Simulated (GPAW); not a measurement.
**N K-edge XANES of SrN2 (I4/mmm)**

Aim: the near-edge shape at the N K edge of SrN2 (I4/mmm), and what the core hole does to it.

Calculated with GPAW 26.7.0; X-ray absorption from dipole matrix elements to empty bands, plane-wave PAW LDA.

### Step 1. Starting point

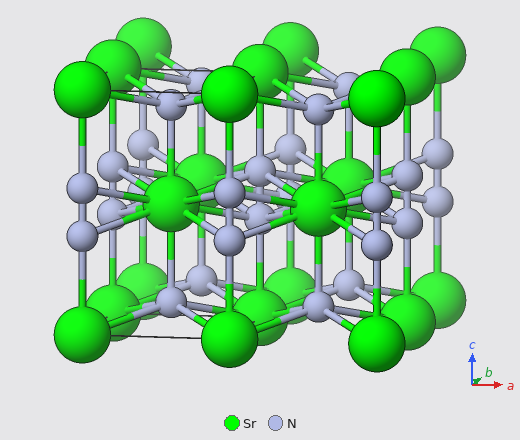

The cell as given, slightly off an axis (strontium green, nitrogen light blue). 2×2×1 cells are drawn. This picture shows the conventional cell, with its axes. Some periodic images of atoms are drawn too.

### Step 2. The field without a hole

The ground state comes first: it tells whether the system has a gap, which decides how the excited electron is treated.

The input, scf.py:

```python
import numpy as np
from ase import Atoms
from ase.parallel import parprint, paropen
from gpaw import GPAW, PW, FermiDirac, Mixer, MixerDif, setup_paths
from gpaw.test import gen
setup_paths.insert(0, '.')
gen('N', name='nch1s', xcname='LDA', corehole=(1, 0, 0), write_xml=True)
from gpaw.mpi import world
world.barrier()

atoms = Atoms('SrN2',
    cell=[[-1.90595, 1.90595, 3.1413],
     [1.90595, -1.90595, 3.1413],
     [1.90595, 1.90595, -3.1413]],
    scaled_positions=[[0, 0, 0],
     [0.5976, 0.5976, 0],
     [0.4024, 0.4024, 0]],
    pbc=True)
atoms.calc = calc = GPAW(legacy_gpaw=True, mode=PW(500, force_complex_dtype=True), xc='LDA', setups={1: 'nch1s'},
    kpts={'size': (9, 9, 9), 'gamma': True}, occupations=FermiDirac(0.05),
    charge=0, mixer=Mixer(0.1, 5, 50), maxiter=150,
    convergence={'density': 0.0001, 'eigenstates': 1e-6}, txt='scf.txt')
energy = atoms.get_potential_energy() + calc.get_reference_energy()
ef = calc.get_fermi_level()
out = dict(energy=energy, fermi=ef, forces=atoms.get_forces().tolist())
parprint(f'all-electron energy {energy:.4f} eV, Fermi level {ef:.4f} eV')
ev = np.array([[calc.get_eigenvalues(k, s) for k in range(len(calc.get_ibz_k_points()))] for s in range(calc.get_number_of_spins())])
out['homo'], out['lumo'], out['counts'] = ev[ev < ef].max(), ev[ev > ef].min(), sorted(set((ev < ef).sum((0, 2)).tolist()))
out['filled'] = (ev[:, 0] < ef).sum(1).tolist()
import json
with paropen('out.json', 'w') as f:
    json.dump(out, f)
```

Launch:

```sh
OMP_NUM_THREADS=1 mpirun -n 4 gpaw python scf.py
```

Numbers of over 12 decimals in the logs are rounded to 6 here.

The program printed:

```text
Input parameters:
  convergence: {density: 0.0001,
                eigenstates: 1e-06}
  kpts: {gamma: True,
         size: (9, 9, 9)}
  maxiter: 150
  mixer: {backend: pulay,
          beta: 0.1,
          method: separate,
          nmaxold: 5,
          weight: 50}
  mode: {ecut: 500.0,
         force_complex_dtype: True,
         name: pw}
  occupations: {fixmagmom: False,
                name: fermi-dirac,
                width: 0.05}
  setups: {1: nch1s}

Initialize ...

[... PAW data sets ...]

Reference energy: -89338.483951  # eV

Spin-paired calculation

[... convergence settings ...]
Symmetries present (total): 8
  [... symmetry matrices ...]

729 k-points: 9 x 9 x 9 Monkhorst-Pack grid
75 k-points in the irreducible part of the Brillouin zone
       k-points in crystal coordinates                weights
   0:     0.00000000    0.00000000    0.00000000          1/729
   1:     0.11111111   -0.11111111    0.00000000          4/729
   2:     0.11111111   -0.11111111    0.11111111          4/729
   3:     0.11111111    0.00000000    0.00000000          8/729
   4:     0.11111111    0.11111111   -0.11111111          2/729
   5:     0.22222222   -0.22222222    0.00000000          4/729
   6:     0.22222222   -0.22222222    0.11111111          8/729
   7:     0.22222222   -0.22222222    0.22222222          4/729
   8:     0.22222222   -0.11111111    0.00000000         16/729
   9:     0.22222222   -0.11111111    0.11111111          8/729
          ...
  74:     0.44444444    0.44444444    0.44444444          8/729

Wave functions: Plane wave expansion
  Cutoff energy: 500.000 eV
  Number of coefficients (min, max): 1132, 1178
  Pulay-stress correction: 0.000000 eV/Ang^3 (de/decut=0.000000)
  Using FFTW library
  Wavefunction extrapolation:
    Improved wavefunction reuse through dual PAW basis

Occupation numbers: Fermi-Dirac:
  width: 0.0500  # eV

Eigensolver
   Davidson(niter=2)

Densities:
  Coarse grid: 24*24*24 grid
  Fine grid: 48*48*48 grid
  Total Charge: 0.000000

Density mixing:
  Method: separate
  Backend: pulay
  Linear mixing parameter: 0.1
  old densities: 5
  Width of damping distribution: 1.1
  Damping of long wavelength oscillations: 50

[... Hamiltonian set-up ...]
Number of atoms: 3
Number of atomic orbitals: 13
Number of bands in calculation: 13
Number of valence electrons: 20
Bands to converge: occupied

... initialized

Initializing position-dependent things.

Density initialized from atomic densities
Creating initial wave functions:
  13 bands from LCAO basis set

       N
       N

       Sr

Atomic positions and initial magnetic moments

Positions:
   0 Sr     0.000000    0.000000    0.000000    ( 0.0000,  0.0000,  0.0000)
   1 N      0.000000   -0.000000    3.754482    ( 0.0000,  0.0000,  0.0000)
   2 N     -0.000000    0.000000    2.528118    ( 0.0000,  0.0000,  0.0000)

Unit cell:
           periodic     x           y           z      points  spacing
  1. axis:    yes   -1.905950    1.905950    3.141300    24     0.1358
  2. axis:    yes    1.905950   -1.905950    3.141300    24     0.1358
  3. axis:    yes    1.905950    1.905950   -3.141300    24     0.1123

  Lengths:   4.139210   4.139210   4.139210
  Angles:  125.166114 125.166114  81.263073

Effective grid spacing dv^(1/3) = 0.1489

iter:   1   -21.540561
iter:   2   -21.303270   -0.53  -1.06
iter:   3   -20.983054   -0.61  -1.18
iter:   4   -21.000661   -1.18  -1.46
iter:   5   -20.972783   -2.11  -1.66
iter:   6   -20.973145   -2.94  -2.36
iter:   7   -20.975346c  -2.71  -2.42
iter:   8   -20.971398c  -3.27  -2.38
iter:   9   -20.971445c  -4.15  -3.13
iter:  10   -20.971565c  -4.50  -3.27
iter:  11   -20.971471c  -4.49  -3.19
iter:  12   -20.971480c  -5.01  -4.41c
iter:  13   -20.971486c  -5.11  -4.34c
iter:  14   -20.971492c  -5.38  -4.09c
iter:  15   -20.971494c  -5.70  -3.92
iter:  16   -20.971495c  -5.82  -3.95
iter:  17   -20.971498c  -5.82  -4.03c
iter:  18   -20.971499c  -6.14c -4.74c

Converged after 18 iterations.

Dipole moment: (-0.000000, -0.000000, -0.000000) |e|*Ang

Energy contributions relative to reference atoms: (reference = -89338.483951)

Kinetic:        +11.342918
Potential:       -8.499994
External:        +0.000000
XC:             -23.333634
Entropy (-ST):   -0.012784
Local:           -0.474396
SIC:             +0.000000
--------------------------
Free energy:    -20.977891
Extrapolated:   -20.971499

Showing only first 2 kpts
 Kpt  Band  Eigenvalues  Occupancy
  0     8      0.78592    2.00000
  0     9      6.29343    2.00000
  0    10      6.29343    2.00000
  0    11      9.37264    0.00000

  1     8      0.74728    2.00000
  1     9      6.02729    2.00000
  1    10      6.65066    2.00000
  1    11      9.86426    0.00000

Fermi level: 7.30041

No gap
No difference between direct/indirect transitions

Forces in eV/Ang:
  0 Sr   -0.00000    0.00000    0.00000
  1 N     0.00000    0.00000    0.72296
  2 N     0.00000    0.00000   -0.72296
Scalar-relativistic atomic LDA calculation for N (Nitrogen, Z=7)
Core hole in 1s state (1s occupation: 2.0)
300 radial gridpoints.
|------------------------------------------------|
|------------------------------------------------|
[... the atom generator's iteration count ...]

Energy contributions:
-------------------------
Kinetic:      +53.816217
XC:            -6.142385
Potential:   -101.727472
-------------------------
Total:        -54.053639

state      eigenvalue         ekin         rmax
-----------------------------------------------
1s^2.0 :   -14.019608    21.782698        0.149
2s^2.0 :    -0.676924     2.368146        1.016
2p^3.0 :    -0.265967     1.838177        0.965
-----------------------------------------------
(units: Bohr and Hartree)

Generating PAW setup
Kinetic energy of the core from tauc = 43.592016
Cutoffs:
rc(s)=1.140
rc(p)=1.000
rc(d)=1.090
rc(vbar)=1.120
rc(comp)=1.090
rc(nct)=1.140

Kinetic energy of the core states: 43.565395
Charge: 0.0
Core electrons: 2.0
Valence electrons: 5.0
Pseudo-core charge: 0.013034
Shape function alpha=8.417
Pseudo-electron charge 5.012684
state    eigenvalue         norm
--------------------------------
2s(2) :    -0.676924     1.071713
*s    :     0.323076
2p(3) :    -0.265967     0.952074
*p    :     0.734033
*d    :     0.000000
--------------------------------

Diagonalizing with gridspacing h=0.050

state   all-electron     PAW
-------------------------------
2s:      -0.676924    -0.677975
2p:      -0.265967    -0.268121
*d:                    0.048644
*f:                    0.076426
-------------------------------
all-electron energy -89359.4554 eV, Fermi level 7.3004 eV
```

The job ended after 9.9 s (4 MPI ranks of Intel Xeon Platinum 8488C (Sapphire Rapids), shared host; peak memory 0.18 GiB).

The mesh shows no gap, so the system is treated as a metal and the core electron is put at the Fermi level (neutral cell).

### Step 3. Spectrum without a core hole, N atom 2

Without a hole the spectrum is the empty density of states of the right symmetry on the absorber, weighted by matrix elements. It needs only the small cell and serves as the baseline. The data set with a hole of occupation 0 only carries the core orbital.

The absorber has 1 N at 1.23 Å, 1 Sr at 2.53 Å and 4 Sr at 2.76 Å (distorted octahedral, site symmetry 4mm).

The input, xas.py:

```python
import numpy as np
from ase import Atoms
from ase.parallel import parprint, paropen
from gpaw import GPAW, PW, FermiDirac, Mixer, MixerDif, setup_paths
from gpaw.test import gen
setup_paths.insert(0, '.')
gen('N', name='nch1s', xcname='LDA', corehole=(1, 0, 0), write_xml=True)
from gpaw.mpi import world
world.barrier()

atoms = Atoms('SrN2',
    cell=[[-1.90595, 1.90595, 3.1413],
     [1.90595, -1.90595, 3.1413],
     [1.90595, 1.90595, -3.1413]],
    scaled_positions=[[0, 0, 0],
     [0.5976, 0.5976, 0],
     [0.4024, 0.4024, 0]],
    pbc=True)
atoms.calc = calc = GPAW(legacy_gpaw=True, mode=PW(500, force_complex_dtype=True), xc='LDA', setups={1: 'nch1s'},
    kpts={'size': (12, 12, 12), 'gamma': True}, occupations=FermiDirac(0.1),
    charge=0, mixer=Mixer(0.1, 5, 50), maxiter=150,
    convergence={'density': 0.0001, 'eigenstates': 1e-6}, txt='scf.txt')
energy = atoms.get_potential_energy() + calc.get_reference_energy()
ef = calc.get_fermi_level()
out = dict(energy=energy, fermi=ef, forces=atoms.get_forces().tolist())
parprint(f'all-electron energy {energy:.4f} eV, Fermi level {ef:.4f} eV')
ev = np.array([[calc.get_eigenvalues(k, s) for k in range(len(calc.get_ibz_k_points()))] for s in range(calc.get_number_of_spins())])
out['homo'], out['lumo'], out['counts'] = ev[ev < ef].max(), ev[ev > ef].min(), sorted(set((ev < ef).sum((0, 2)).tolist()))
out['filled'] = (ev[:, 0] < ef).sum(1).tolist()

from ase.units import Ha
from gpaw.xas import dipole_matrix_elements
nb = int(calc.get_number_of_electrons() / 2) + 30
top = nb
nscf = calc.fixed_density(kpts={'size': (7, 7, 7), 'gamma': True},
    convergence={'eigenstates': 1.0}, txt='nscf.txt')
nscf.diagonalize_full_hamiltonian(nbands=nb)
cell = atoms.cell.array
ops = [cell.T @ U.T @ np.linalg.inv(cell.T) for U in nscf.wfs.kd.symmetry.op_scc]
E = np.arange(-25, 34, 0.1)
fwhm = np.interp(E, [4, 25], [0.9, 3.5])
Y, X, zero, highest = 0, 0, 1e9, 1e9
for spin in range(nscf.get_number_of_spins()):
    wfs = nscf.wfs
    mine = wfs.bd.get_slice()  # this rank's bands
    A = dipole_matrix_elements(wfs.setups[1])
    eps = np.zeros((wfs.kd.nibzkpts, nb))
    d = np.zeros((3, A.shape[1], wfs.kd.nibzkpts, nb), complex)
    for kpt in wfs.kpt_u:
        if kpt.s == spin and 1 in kpt.P_ani:
            eps[kpt.k, mine] = kpt.eps_n * Ha
            d[:, :, kpt.k, mine] = (kpt.weight * wfs.nspins / 2) ** 0.5 * np.inner(A, kpt.P_ani[1])
    world.sum(eps)
    world.sum(d)
    T = np.einsum('amkn,bmkn->abkn', d, d.conj()).real
    T = sum(np.einsum('ai,ijkn,bj->abkn', R, T, R) for R in ops) / len(ops)
    empty = eps > ef
    zero, highest = min(zero, eps[empty].min()), min(highest, eps[:, top - 1].min())
    lines = [(eps, T, empty)] if spin == 0 else lines + [(eps, T, empty)]
for eps, T, empty in lines:
    f = np.einsum('aakn->akn', T).reshape(3, -1)
    x = eps.ravel() - zero
    w = np.interp(x, E, fwhm) / 2.35482
    g = np.exp(-0.5 * ((E[:, None] - x) / w) ** 2) / (w * (2 * np.pi) ** 0.5)
    Y = Y + (f * empty.ravel()) @ g.T
    X = X + (f * ~empty.ravel()) @ g.T
out.update(E=E.round(2).tolist(), xas=Y.tolist(), xes=X.tolist(), zero=zero, valid=highest - zero, nk=len(eps), nb=nb)
for i in range(0, len(E), 10):
    parprint(f'{E[i]:7.2f}', *(f'{v:10.3e}' for v in Y[:, i]))
import json
with paropen('out.json', 'w') as f:
    json.dump(out, f)
```

Launch:

```sh
OMP_NUM_THREADS=1 mpirun -n 4 gpaw python xas.py
```

The program printed:

```text
Input parameters:
  convergence: {density: 0.0001,
                eigenstates: 1e-06}
  kpts: {gamma: True,
         size: (12, 12, 12)}
  maxiter: 150
  mixer: {backend: pulay,
          beta: 0.1,
          method: separate,
          nmaxold: 5,
          weight: 50}
  mode: {ecut: 500.0,
         force_complex_dtype: True,
         name: pw}
  occupations: {fixmagmom: False,
                name: fermi-dirac,
[...]
*p    :     0.734033
*d    :     0.000000
--------------------------------

Diagonalizing with gridspacing h=0.050

state   all-electron     PAW
-------------------------------
2s:      -0.676924    -0.677975
2p:      -0.265967    -0.268121
*d:                    0.048644
*f:                    0.076426
-------------------------------
all-electron energy -89359.4583 eV, Fermi level 7.2875 eV
[...]
32.00  1.034e-04  1.034e-04  8.352e-05
  33.00  9.492e-05  9.492e-05  7.167e-05
[key lines of the parts left out:]
Converged after 18 iterations.
Dipole moment: (0.000000, -0.000000, -0.000000) |e|*Ang
Free energy:    -20.998652
Fermi level: 7.28746
```

Wall time 41 s (4 MPI ranks); peak memory 0.38 GiB.

The N K spectrum, N atom 2, no core hole (energy from the lowest empty level; intensity scaled to a mean of 1 over the first 20 eV; polarised curves are means over the symmetry-equivalent atoms):

| E (eV) | isotropic | ε ⊥ c | ε ∥ c |
| --- | --- | --- | --- |
| -2.0 | 0.00 | 0.00 | 0.00 |
| -0.5 | 0.37 | 0.54 | 0.01 |
| 1.0 | 2.70 | 4.04 | 0.02 |
| 2.5 | 0.15 | 0.20 | 0.04 |
| 4.0 | 0.54 | 0.73 | 0.14 |
| 5.5 | 1.56 | 2.19 | 0.31 |
| 7.0 | 1.43 | 1.69 | 0.90 |
| 8.5 | 0.36 | 0.37 | 0.33 |
| 10.0 | 0.49 | 0.55 | 0.38 |
| 11.5 | 0.76 | 0.68 | 0.92 |
| 13.0 | 0.67 | 0.36 | 1.29 |
| 14.5 | 1.08 | 0.35 | 2.56 |
| 16.0 | 1.29 | 0.54 | 2.79 |
| 17.5 | 1.14 | 0.72 | 1.98 |
| 19.0 | 0.90 | 0.89 | 0.92 |
| 20.5 | 0.72 | 0.76 | 0.63 |
| 22.0 | 0.53 | 0.47 | 0.67 |
| 23.5 | 0.60 | 0.44 | 0.92 |
| 25.0 | 0.76 | 0.56 | 1.16 |
| 26.5 | 0.82 | 0.64 | 1.18 |
| 28.0 | 0.73 | 0.65 | 0.89 |
| 29.5 | 0.63 | 0.65 | 0.61 |

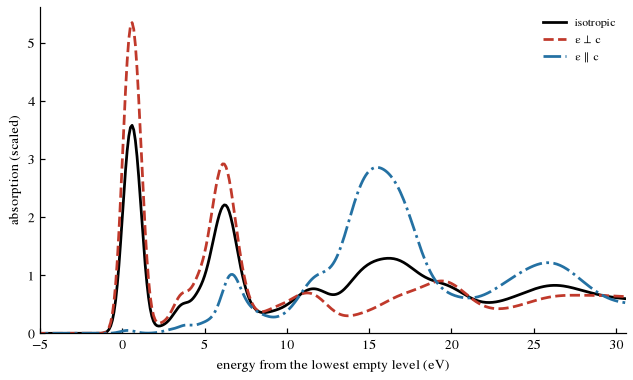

The N K edge, N atom 2, no core hole: main maxima at 0.6, 6.2 and 16.2 eV.

Main maxima below 24 eV (height): 0.6 eV (3.58), 6.2 eV (2.21), 11.6 eV (0.77) and 16.2 eV (1.29). A K edge sees empty p states on the absorber.

The same matrix elements for filled bands give the N K emission of N atom 2 (ground-state approximation; energy from the lowest empty level, largest value 1):

| E (eV) | emission |
| --- | --- |
| -24.0 | 0.00 |
| -22.5 | 0.15 |
| -21.0 | 0.00 |
| -19.5 | 0.00 |
| -18.0 | 0.01 |
| -16.5 | 0.00 |
| -15.0 | 0.00 |
| -13.5 | 0.00 |
| -12.0 | 0.00 |
| -10.5 | 0.08 |
| -9.0 | 0.00 |
| -7.5 | 0.68 |
| -6.0 | 0.52 |
| -4.5 | 0.00 |
| -3.0 | 0.01 |
| -1.5 | 0.13 |
| 0.0 | 0.17 |
| 1.5 | 0.00 |
| 3.0 | 0.00 |

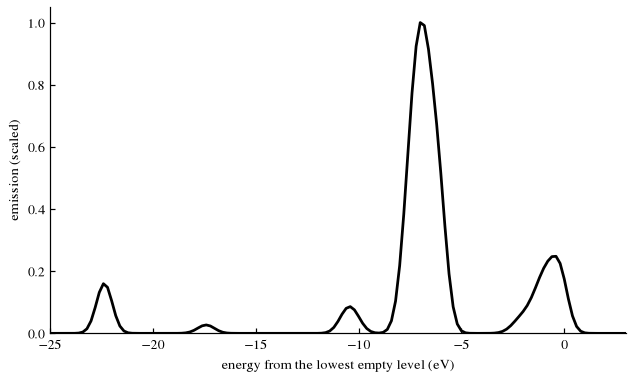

X-ray emission from the filled bands.

Emission maxima: -22.4 eV (0.16), -10.4 eV (0.09), -7.0 eV (1.00) and -0.4 eV (0.25).

### Step 4. Reference energy of the supercell

The photon energy needs a difference of total energies, so the cell and mesh of the coming hole run are first run without a hole.

Changes to scf.py since step 2:

```diff
@@ -10,12 +10,24 @@
 
-atoms = Atoms('SrN2',
-    cell=[[-1.90595, 1.90595, 3.1413],
-     [1.90595, -1.90595, 3.1413],
-     [1.90595, 1.90595, -3.1413]],
+atoms = Atoms('Sr5N10',
+    cell=[[0, 0, -6.2826],
+     [1.90595, 5.71785, -3.1413],
+     [5.71785, -1.90595, -3.1413]],
     scaled_positions=[[0, 0, 0],
-     [0.5976, 0.5976, 0],
-     [0.4024, 0.4024, 0]],
+     [0.2, 0.4, 0.2],
+     [0.6, 0.2, 0.6],
+     [0.4, 0.8, 0.4],
+     [0.8, 0.6, 0.8],
+     [0.4024, 0, 0],
+     [0.6024, 0.4, 0.2],
+     [0.0024, 0.2, 0.6],
+     [0.8024, 0.8, 0.4],
+     [0.2024, 0.6, 0.8],
+     [0.5976, 0, 0],
+     [0.7976, 0.4, 0.2],
+     [0.1976, 0.2, 0.6],
+     [0.9976, 0.8, 0.4],
+     [0.3976, 0.6, 0.8]],
     pbc=True)
-atoms.calc = calc = GPAW(legacy_gpaw=True, mode=PW(500, force_complex_dtype=True), xc='LDA', setups={1: 'nch1s'},
-    kpts={'size': (9, 9, 9), 'gamma': True}, occupations=FermiDirac(0.05),
+atoms.calc = calc = GPAW(legacy_gpaw=True, mode=PW(500, force_complex_dtype=True), xc='LDA', setups={5: 'nch1s'},
+    kpts={'size': (3, 3, 3), 'gamma': True}, occupations=FermiDirac(0.1),
     charge=0, mixer=Mixer(0.1, 5, 50), maxiter=150,
```

Launch:

```sh
OMP_NUM_THREADS=1 mpirun -n 4 gpaw python scf.py
```

The program printed:

```text
Input parameters:
  convergence: {density: 0.0001,
                eigenstates: 1e-06}
  kpts: {gamma: True,
         size: (3, 3, 3)}
  maxiter: 150
  mixer: {backend: pulay,
          beta: 0.1,
          method: separate,
          nmaxold: 5,
          weight: 50}
  mode: {ecut: 500.0,
         force_complex_dtype: True,
         name: pw}
  occupations: {fixmagmom: False,
                name: fermi-dirac,
[...]
warnings.warn('Using symmetrized grid: ({},{},{}).\n'.format(*N_c))
<dir> UserWarning: Initial realspace grid (35,36,36) inconsistent with symmetries.
  warnings.warn(
<dir> UserWarning: Using symmetrized grid: (36,36,36).

  warnings.warn('Using symmetrized grid: ({},{},{}).\n'.format(*N_c))
<dir> UserWarning: Using symmetrized grid: (36,36,36).

  warnings.warn('Using symmetrized grid: ({},{},{}).\n'.format(*N_c))
all-electron energy -446797.2269 eV, Fermi level 7.3340 eV
[key lines of the parts left out:]
Converged after 16 iterations.
Dipole moment: (0.000000, -0.000000, -0.000000) |e|*Ang
Free energy:   -104.937126
Fermi level: 7.33401
```

Run time: 16 s. Hardware: 4 MPI ranks; peak memory 0.25 GiB; 65 s of CPU time.

Reference energy: -446797.227 eV with the cores included.

(Part 1 of 3 ends here.)

[Banner, clock and machine lines of the logs are left out without a mark of their own.]

[Logs are printed without paths, hosts, clocks, repeated set-up lines and the standing remarks that a program may print on its own settings, such as how far it seeks lower states.]

[Hosts, paths, dates, database ids (printed as entryN), source tags and the programs' standing remarks are cut or masked in the printed files.]

[Lists of maxima count a maximum above −3 eV only where it reaches 4 % of the highest in the window and stands out from its surroundings by 2 % of it (1.5 % where it reaches 55 %); shoulders and weaker maxima are passed over, and of the rest the first, up to two pre-edge ones and the few strongest are named.]
